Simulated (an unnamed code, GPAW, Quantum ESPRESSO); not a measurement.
# Angle-resolved view of the (110) face of bcc Rb (4-atom slab), part 2 of 7

How far below the vacuum do the levels of the (110) face of bcc Rb (4-atom slab) lie, and where along the normal do they sit?

unnamed code, Quantum ESPRESSO 7.5 and GPAW 26.7.0; DFT, PBE, plane-wave PAW, default files, scalar-relativistic (the session's first sound run).

So far, work function, upper face (eV): step 3 (relaxing the atoms) 2.26.

**4. Bands by layer**

The main run: bands along the zone's path, each state's share in the top and middle regions, the DOS and the planar potential.

input.yaml

```yaml
crystal:
  lattice:
    - [4.8540723882, 0.0, 0.0]
    - [-6.4720965176, 4.5764633361, 0.0]
    - [0.0, 0.0, 27.8900005257]
  atoms:
    - { symbol: Rb, position: [0.0, 0.0, 0.713158844] }
    - { symbol: Rb, position: [0.0, 0.5, 0.571052948] }
    - { symbol: Rb, position: [0.0, 0.0, 0.428947052] }
    - { symbol: Rb, position: [0.0, 0.5, 0.286841156] }
kpoints:
  mp_grid: { grid: [14, 14, 1] }
scf:
  occupations: { method: fermi_dirac, width: 0.05 }
  n_extra_bands: 18
hamiltonian:
  xc: pbe
  pseudopotentials: { kind: paw }
output:
  forces: true
  write_potential: true
  volumetric_format: []
  efg: { contact_densities: true }
  dos:
    projected: true
    de: 0.05
    e_range: [-30, 12]
    method: { smearing: { sigma: 0.15, scheme: gaussian } }
  eigenstates:
    kpoints:
      - [0.5, 0.0, 0.0]
      - [0.45833333, 0.0, 0.0]
      - [0.41666667, 0.0, 0.0]
      - [0.375, 0.0, 0.0]
      - [0.33333333, 0.0, 0.0]
      - [0.29166667, 0.0, 0.0]
      # [... 32 more points ...]
      - [0.05, 0.05, 0.0]
      - [0.025, 0.025, 0.0]
    e_range: [-8.0, 4.0]
    unfold:
      supercell_matrix: [[1, 0, 0], [0, 1, 0], [0, 0, 1]]
      layers:
        axis: 3
        edges: [0.143421, 0.357894, 0.428947, 0.571053, 0.642106, 0.856579]
```

Run with:

```bash
$ dft run input.yaml --threads 4 --pin off --max-ram 12288MiB --backend cpu --events-out ev --progress --plain --runs-dir out
```

Numbers of over 12 decimals in the logs are rounded to 6 here.

The program printed:

```text
[...]
Crystal: 4 atoms, lattice volume = 619.562 Å³
Basis set: ecut = 420 eV, 12101 PW (Γ), exchange–correlation on 72×108×384 points (8 copies of the dense FFT grid, shifted against one another)
Bands: 36, of which v1, the nominal top of the filled ones, is band 18 counted from 1 (17 counted from 0)
Symmetry: 8 space group operations
[...]
k-points: 57 of 196
[...]
SCF iter   1: F=—  HF=-13069.183720 eV  |F-HF|=—  |Δ(HF+E_count)|=         —  Δρ=5.02e-4  dr2=5.55e-2  ethr=1.77e-3  ⟨swp⟩=9.6  Hψ=12519  notcnv=0  defer=171
[...]
SCF iter   7: F=-13069.182882 eV  HF=-13069.182882 eV  |F-HF|=1.34e-8  |Δ(HF+E_count)|=   1.27e-8  Δρ=1.34e-6  dr2=2.22e-8  ethr=2.78e-10  ⟨swp⟩=19.8  Hψ=17924  notcnv=0
SCF 1 converged in 7 iterations: F = -13069.182882 eV  dr2 = 2.22e-8
[...]
SCF converged after 7 iterations
Free energy (F): -13069.182882 eV
[...]
Internal energy: -13069.151531 eV  (E = F + TS)
E sigma→0 (E₀):  -13069.167207 eV
Entropy (-TS):   -0.031351 eV (-7.838 meV/atom)
Fermi energy:    0.261142 eV
[...]
--- Forces (eV/Å), atoms counted from 1 ---
  atom   1  Rb    -0.00000000    -0.00000000     0.00855377
  atom   2  Rb    -0.00000000    -0.00000000     0.00595380
  atom   3  Rb     0.00000000     0.00000000    -0.00595380
  atom   4  Rb     0.00000000     0.00000000    -0.00855377
  max |Σ_I F_I| component: 1.73e-18 eV/Å
[...]
atom   1  Rb V_zz =    +1.266598   η = 0.2224   by run symmetry: allowed
            electrostatic potential = -5296.490824 V   contact ρ = 361983.045498 e/Å³
  atom   2  Rb V_zz =    -0.234728   η = 0.1624   by run symmetry: allowed
            electrostatic potential = -5296.686295 V   contact ρ = 361982.109977 e/Å³
  atom   3  Rb V_zz =    -0.234728   η = 0.1624   by run symmetry: allowed
            electrostatic potential = -5296.686295 V   contact ρ = 361982.109977 e/Å³
  atom   4  Rb V_zz =    +1.266598   η = 0.2224   by run symmetry: allowed
            electrostatic potential = -5296.490824 V   contact ρ = 361983.045498 e/Å³
--- Band table (eV; the first three rows and the last of 57) ---
  k-point 0: bands = [... 14 lower, -12.6501, -12.6501, -1.6285, -1.2826, -0.7158, -0.0235, 0.9740, 1.3681, ... 14 higher]
  k-point 1: bands = [... 14 lower, -12.6522, -12.6520, -1.5822, -1.2375, -0.6717, 0.0205, 0.9955, 1.3995, ... 14 higher]
  k-point 2: bands = [... 14 lower, -12.6566, -12.6543, -1.4452, -1.1041, -0.5420, 0.1493, 1.0594, 1.4913, ... 14 higher]
  k-point 56: bands = [... 14 lower, -12.6960, -12.6637, 0.6263, 0.9711, 1.0999, 1.1927, 1.3749, 1.3839, ... 14 higher]
```

Elapsed: 20 s, on 4 threads of Intel Xeon Platinum 8488C (Sapphire Rapids), shared host; peak memory 1.6 GiB; 79 s of CPU time.

This step gave:

| Property | Result |
| --- | --- |
| free energy | -13069.1829 eV |
| energy at zero smearing | -13069.1672 eV |
| smearing term TS | 0.03135 eV |
| Fermi energy | 0.2611 eV |
| share of occupied states in no projected shell | 0.0032 of the occupied states in the window |
| DOS at the Fermi level | 3.812 states/eV/cell |
| work function, upper face | 2.263 eV |
| work function, lower face | 2.263 eV |

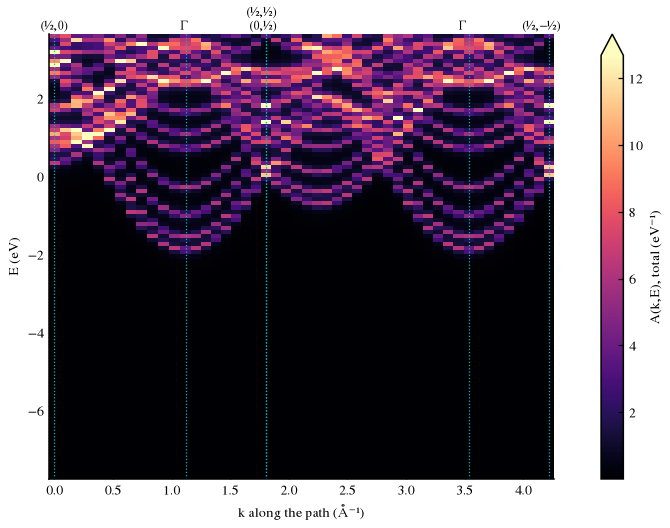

A(k,E), total over k along the path and E. Zero: Fermi level.

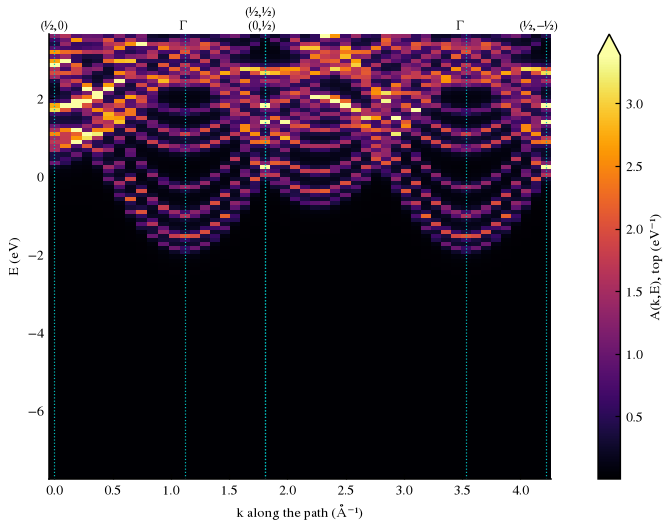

A(k,E), top over k along the path and E. Zero: Fermi level.

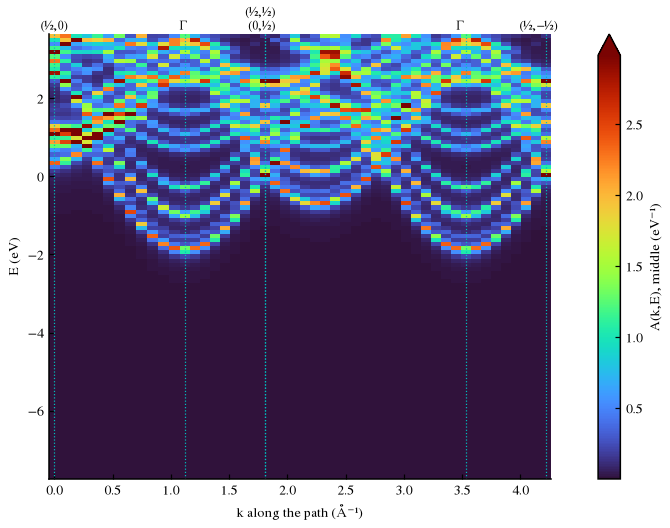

A(k,E), middle over k along the path and E. Zero: Fermi level.

Peaks of A(k,E) at the labelled points: for each region the eleven nearest the zero at most, each over 6 % of that point's highest, and the highest may be left out; weight and spread sum the levels within three half widths or 0.3 eV, so near peaks share levels. Peaks of the spectral function, the first 40 of 126 rows:

| point | weight on | E (eV) | A (1/eV) | weight near the peak | rms spread of levels (eV) |
| --- | --- | --- | --- | --- | --- |
| (½,0) | total | 0.36 | 6.659 | 1 | 0 |
| (½,0) | total | 0.72 | 7.848 | 3 | 0.091 |
| (½,0) | total | 0.84 | 9.274 | 5 | 0.159 |
| (½,0) | total | 0.92 | 9.166 | 5 | 0.159 |
| (½,0) | total | 1.12 | 14.21 | 5 | 0.149 |
| (½,0) | total | 1.26 | 8.255 | 3 | 0.066 |
| (½,0) | total | 1.76 | 12.77 | 2 | 0.007 |
| (½,0) | total | 2.6 | 9.076 | 4 | 0.117 |
| (½,0) | total | 2.66 | 9.423 | 4 | 0.117 |
| (½,0) | total | 2.86 | 12.61 | 5 | 0.138 |
| (½,0) | total | 2.96 | 9.923 | 6 | 0.187 |
| (½,0) | top | 0.36 | 1.046 | 0.151 | 0 |
| (½,0) | top | 0.72 | 2.45 | 0.755 | 0.1 |
| (½,0) | top | 0.84 | 1.699 | 1.251 | 0.169 |
| (½,0) | top | 0.92 | 2.231 | 1.251 | 0.169 |
| (½,0) | top | 1.12 | 3.47 | 1.051 | 0.134 |
| (½,0) | top | 1.24 | 1.448 | 0.644 | 0.058 |
| (½,0) | top | 1.76 | 5.782 | 0.917 | 0.007 |
| (½,0) | top | 2.6 | 2.485 | 1.118 | 0.12 |
| (½,0) | top | 2.86 | 3.974 | 1.388 | 0.136 |
| (½,0) | top | 2.96 | 2.734 | 1.479 | 0.166 |
| (½,0) | top | 3.2 | 2.696 | 0.673 | 0.109 |
| (½,0) | middle | 0.36 | 2.468 | 0.38 | 0 |
| (½,0) | middle | 0.84 | 2.932 | 1.255 | 0.144 |
| (½,0) | middle | 1.12 | 4.965 | 1.54 | 0.155 |
| (½,0) | middle | 1.26 | 2.8 | 1.078 | 0.067 |
| (½,0) | middle | 2.68 | 2.977 | 0.961 | 0.149 |
| (½,0) | middle | 2.96 | 2.237 | 1.509 | 0.215 |
| (½,0) | middle | 3.18 | 4.646 | 1.065 | 0.11 |
| (½,0) | middle | 3.56 | 2.589 | 0.605 | 0.08 |
| Γ | total | -1.88 | 6.313 | 1 | 0 |
| Γ | total | -1.54 | 6.532 | 1 | 0 |
| Γ | total | -0.98 | 6.464 | 1 | 0 |
| Γ | total | -0.28 | 6.404 | 1 | 0 |
| Γ | total | 0.72 | 6.418 | 1 | 0 |
| Γ | total | 1.1 | 6.459 | 1 | 0 |
| Γ | total | 1.66 | 6.435 | 1 | 0 |
| Γ | total | 2.38 | 9.103 | 3 | 0.124 |
| Γ | total | 2.42 | 9.254 | 3 | 0.124 |
| Γ | total | 2.66 | 7.322 | 4 | 0.184 |

The DOS has structure finer than the step of the table below, so its rows give means over 2.5 eV, whole bins alone (the curve runs from -30.0 to 3.33 eV). Peaks (eV: height): total -28.98: 20.1, -13.07: 59.9, 2.73: 11.6; Rb 4p -13.07: 59.7; Rb 5s 0.33: 3.71; Rb 5p* 1.82: 8.71, 2.73: 11.2; Rb 4s -28.98: 20.1.

* holds the states left over by the projection beside any projected weight of its own. DOS against E, zero at the Fermi level; means over each step; values in states/eV/cell:

| E (eV) | total | Rb 4p | Rb 5s | Rb 5p* | Rb 4s |
| --- | --- | --- | --- | --- | --- |
| -27.5 | 0.294 | 0 | 0.00134 | 0 | 0.293 |
| -25.0 | 0 | 0 | 0 | 0 | 0 |
| -22.5 | 0 | 0 | 0 | 0 | 0 |
| -20.0 | 0 | 0 | 0 | 0 | 0 |
| -17.5 | 0 | 0 | 0 | 0 | 0 |
| -15.0 | 0 | 0 | 0 | 0 | 0 |
| -12.5 | 9.60 | 9.57 | 0.0252 | 0 | 0 |
| -10.0 | 0 | 0 | 0 | 0 | 0 |
| -7.5 | 0 | 0 | 0 | 0 | 0 |
| -5.0 | 0 | 0 | 0 | 0 | 0 |
| -2.5 | 0.287 | 0 | 0.283 | 0.00389 | 0 |
| 0.0 | 4.01 | 0 | 2.43 | 1.58 | 0 |

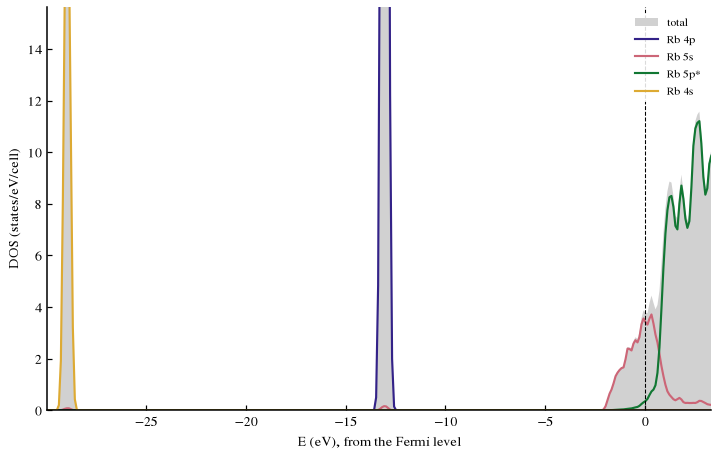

DOS against E. The peaks of deep states run off the scale.

This run's widths, added to any smearing of the DOS itself: Gaussian 0.2 eV, Lorentzian 0.1 eV plus 0.05 an eV of depth. Table of intensity by binding energy, zero at the Fermi level; values in % of the maximum within 13 eV:

| binding energy (eV) | 21.2 eV | 150 eV | 1253.6 eV | 1486.7 eV | 5414.7 eV |
| --- | --- | --- | --- | --- | --- |
| 0 | 61.8 | 1.64 | 0.801 | 0.839 | 1.68 |
| 5 | 0.167 | 0.317 | 0.289 | 0.291 | 0.325 |
| 10 | 0.0336 | 1.90 | 1.86 | 1.86 | 1.91 |
| 15 | - | 4.68 | 4.48 | 4.48 | 4.56 |
| 20 | - | 0.696 | 0.534 | 0.544 | 0.773 |
| 25 | - | 1.80 | 1.03 | 1.08 | 2.23 |

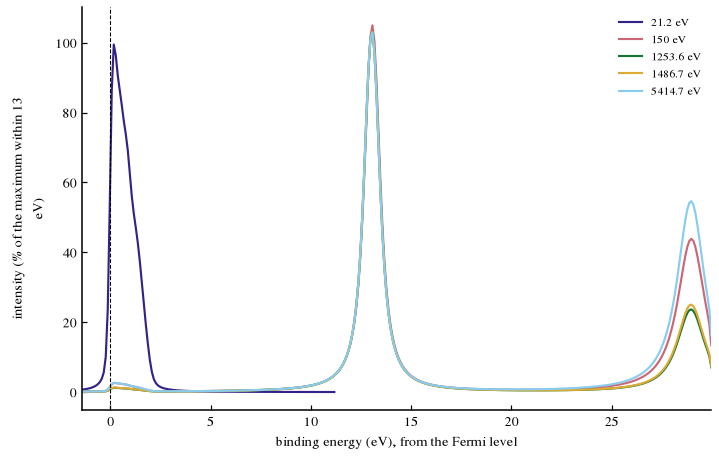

Intensity against binding energy.

Maxima picked by a test of local sharpness, so broad peaks and shoulders can be missing; peaks within 0.45 eV of a curve's cut are left out. Valence peaks, by row:

| photon energy (eV) | binding energy (eV) | height (% of the maximum within 13 eV) | main shell | its share (%) |
| --- | --- | --- | --- | --- |
| 21.2 | 0.2 | 100 | Rb 5s | 85.49 |
| 150 | 29 | 43.86 | Rb 4s | 99.82 |
| 150 | 13.05 | 105.1 | Rb 4p | 99.86 |
| 1254 | 28.95 | 23.69 | Rb 4s | 99.69 |
| 1254 | 13.05 | 103.7 | Rb 4p | 99.93 |
| 1487 | 28.95 | 25.06 | Rb 4s | 99.71 |
| 1487 | 13.05 | 103.6 | Rb 4p | 99.92 |
| 5415 | 28.95 | 54.7 | Rb 4s | 99.86 |
| 5415 | 13.05 | 103.5 | Rb 4p | 99.83 |

The planar mean, electrostatic potential oscillates, so the rows of the table below give means over windows of 2.5 Å about each position, cut where the curve ends. Its maxima inside the range that stand out by 2 % of the span (Å: eV): 10.0: 1.81, 13.9: 1.80, 17.9: 1.81. Its minima: 8.0: -8.98, 11.9: -8.83, 16.0: -8.83, 19.9: -8.98.

From the Fermi level. Planar mean, electrostatic potential against z; means over each step:

| z (Å) | planar mean, electrostatic potential (eV) |
| --- | --- |
| 0.0 | 2.26 |
| 2.5 | 2.26 |
| 5.0 | 2.05 |
| 7.5 | -3.21 |
| 10.0 | 0.916 |
| 12.5 | -2.98 |
| 15.0 | -2.09 |
| 17.5 | 0.324 |
| 20.0 | -3.42 |
| 22.5 | 1.89 |
| 25.0 | 2.25 |
| 27.5 | 2.26 |

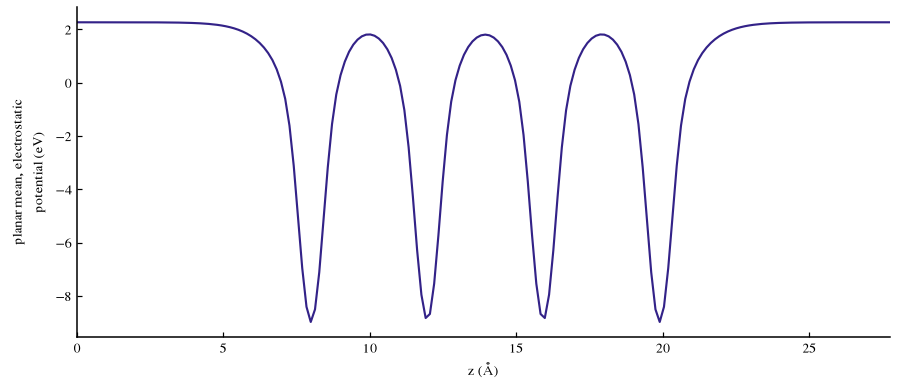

Planar mean, electrostatic potential, plotted against z.

Sums over each group's atoms; left-over states aren't shared out by site. Site centres, by row:

| group | element | shell | occupied states | centre of occupied part (eV) | centre up to the window's top (eV) |
| --- | --- | --- | --- | --- | --- |
| layer 1 | Rb | 4s | 1.993 | -29.05 | -29.05 |
| layer 1 | Rb | 5s | 0.9816 | -1.06 | -0.1286 |
| layer 1 | Rb | 4p | 5.986 | -13.14 | -13.14 |
| layer 2 | Rb | 4s | 1.991 | -28.87 | -28.87 |
| layer 2 | Rb | 5s | 0.9836 | -1.244 | -0.282 |
| layer 2 | Rb | 4p | 5.982 | -12.96 | -12.96 |
| layer 3 | Rb | 4s | 1.991 | -28.87 | -28.87 |
| layer 3 | Rb | 5s | 0.9836 | -1.244 | -0.282 |
| layer 3 | Rb | 4p | 5.982 | -12.96 | -12.96 |
| other layers | Rb | 4s | 1.993 | -29.05 | -29.05 |
| other layers | Rb | 5s | 0.9816 | -1.06 | -0.1286 |
| other layers | Rb | 4p | 5.986 | -13.14 | -13.14 |

Window up to 3.3 eV. Shell moments, by row:

| element | shell | occupied states an atom | centre of occupied part (eV) | rms width of occupied part (eV) | centre up to the window's top (eV) | rms width up to the window's top (eV) |
| --- | --- | --- | --- | --- | --- | --- |
| Rb | 4s | 1.992 | -28.96 | 0.1423 | -28.96 | 0.1423 |
| Rb | 5s | 0.9826 | -1.152 | 3 | -0.2044 | 2.433 |
| Rb | 4p | 5.984 | -13.05 | 0.1476 | -13.05 | 0.1476 |
| Rb | 5p* | 0.03975 | -0.4449 | 0.4076 | 2.133 | 0.8157 |

Recipe: projected DOS times atomic cross section and asymmetry factor (linear light, 30° from the polarisation), occupied states only, Fermi edge at 20 K, a Lorentzian width of 0.1 eV growing by 0.05 eV per eV of binding energy, and a resolution of 0.2 eV. Each atom is damped by exp[−depth/(λ cos θ)], θ = 30° from the normal, λ from the universal curve. Curves are cut 10 eV under the photon energy, above any shell that the free atom's threshold puts out of reach, or at the lower edge of the window: 11.2 eV at 21.2 eV, 30 eV at 150 eV, 30 eV at 1253.6 eV, 30 eV at 1486.7 eV and 30 eV at 5414.7 eV. A star in tables and legends marks shells that hold the states left over by the projection (0.3 % of the filled ones), a stand-in for orbitals that the files don't project on. Matrix elements of the solid and inelastic losses aren't modelled, nor non-dipole terms, which matter above 3 keV.

How the area divides among the shells (%):

| shell | 21.2 eV | 150 eV | 1253.6 eV | 1486.7 eV | 5414.7 eV |
| --- | --- | --- | --- | --- | --- |
| Rb 4s | 0.0 | 37.5 | 25.0 | 26.0 | 43.2 |
| Rb 5s | 90.7 | 1.5 | 0.8 | 0.9 | 1.4 |
| Rb 4p | 0.0 | 61.0 | 74.2 | 73.1 | 55.4 |
| Rb 5p* | 9.3 | 0.0 | 0.0 | 0.0 | 0.0 |

Regions along c: top from 17.9 to 23.9 Å, middle from 12.0 to 15.9 Å.

States with weight above 0.08 nearest the zero at (½,0) of the zone, within the window kept, -1.9 to 3.6 eV (levels that the program groups as degenerate share a row):

| E (eV) | weight, total | weight, top | weight, middle |
| --- | --- | --- | --- |
| 0.36 | 1.00 | 0.15 | 0.38 |
| 0.71 | 1.00 | 0.35 | 0.07 |
| 0.84 | 1.00 | 0.14 | 0.41 |
| 0.93 | 1.00 | 0.27 | 0.06 |
| 1.11 | 1.00 | 0.15 | 0.51 |
| 1.12 | 1.00 | 0.34 | 0.21 |
| 1.26 | 1.00 | 0.15 | 0.35 |
| 1.75 | 1.00 | 0.46 | 0.01 |
| 1.77 | 1.00 | 0.46 | 0.02 |
| 2.59 | 1.00 | 0.31 | 0.17 |

States with weight above 0.08 nearest the zero at Γ of the zone, within the window kept, -1.9 to 3.6 eV (levels that the program groups as degenerate share a row):

| E (eV) | weight, total | weight, top | weight, middle |
| --- | --- | --- | --- |
| -1.89 | 1.00 | 0.15 | 0.38 |
| -1.54 | 1.00 | 0.34 | 0.05 |
| -0.98 | 1.00 | 0.32 | 0.30 |
| -0.28 | 1.00 | 0.22 | 0.20 |
| 0.71 | 1.00 | 0.31 | 0.15 |
| 1.11 | 1.00 | 0.33 | 0.13 |
| 1.67 | 1.00 | 0.18 | 0.14 |
| 2.36 | 1.00 | 0.13 | 0.06 |
| 2.43 | 1.00 | 0.19 | 0.20 |
| 2.65 | 1.00 | 0.18 | 0.33 |

States with weight above 0.08 nearest the zero at (0,½) of the zone, within the window kept, -1.9 to 3.6 eV (levels that the program groups as degenerate share a row):

| E (eV) | weight, total | weight, top | weight, middle |
| --- | --- | --- | --- |
| 0.06 | 2.00 | 0.27 | 0.84 |
| 0.27 | 2.00 | 0.65 | 0.12 |
| 0.92 | 2.00 | 0.63 | 0.59 |
| 1.40 | 2.00 | 0.64 | 0.29 |
| 1.81 | 2.00 | 0.57 | 0.29 |
| 2.41 | 2.00 | 0.28 | 0.78 |
| 2.70 | 2.00 | 0.79 | 0.07 |

States with weight above 0.08 nearest the zero at (½,½) of the zone, within the window kept, -1.9 to 3.6 eV (levels that the program groups as degenerate share a row):

| E (eV) | weight, total | weight, top | weight, middle |
| --- | --- | --- | --- |
| 0.06 | 2.00 | 0.27 | 0.84 |
| 0.27 | 2.00 | 0.65 | 0.12 |
| 0.92 | 2.00 | 0.63 | 0.59 |
| 1.40 | 2.00 | 0.64 | 0.29 |
| 1.81 | 2.00 | 0.57 | 0.29 |
| 2.41 | 2.00 | 0.28 | 0.78 |
| 2.70 | 2.00 | 0.79 | 0.07 |

The largest force component on a free atom is 0.009 eV/Å, so the atoms are at rest for these settings too. At the Fermi level the DOS is 3.81 states/eV a cell, and on the broadened curves Rb 5s holds 91 % of the total there.

(Continued in part 3 of 7.)

[Logs are printed without paths, hosts, clocks, repeated set-up lines and the standing remarks that a program may print on its own settings, such as how far it seeks lower states.]

[Hosts, paths, dates, database ids (printed as entryN), source tags and the programs' standing remarks are cut or masked in the printed files.]

[Maps of the electrostatic potential energy from the unnamed code leave out the sawtooth potential of an applied field or a dipole correction, so their vacuum need not be flat; work functions include it.]
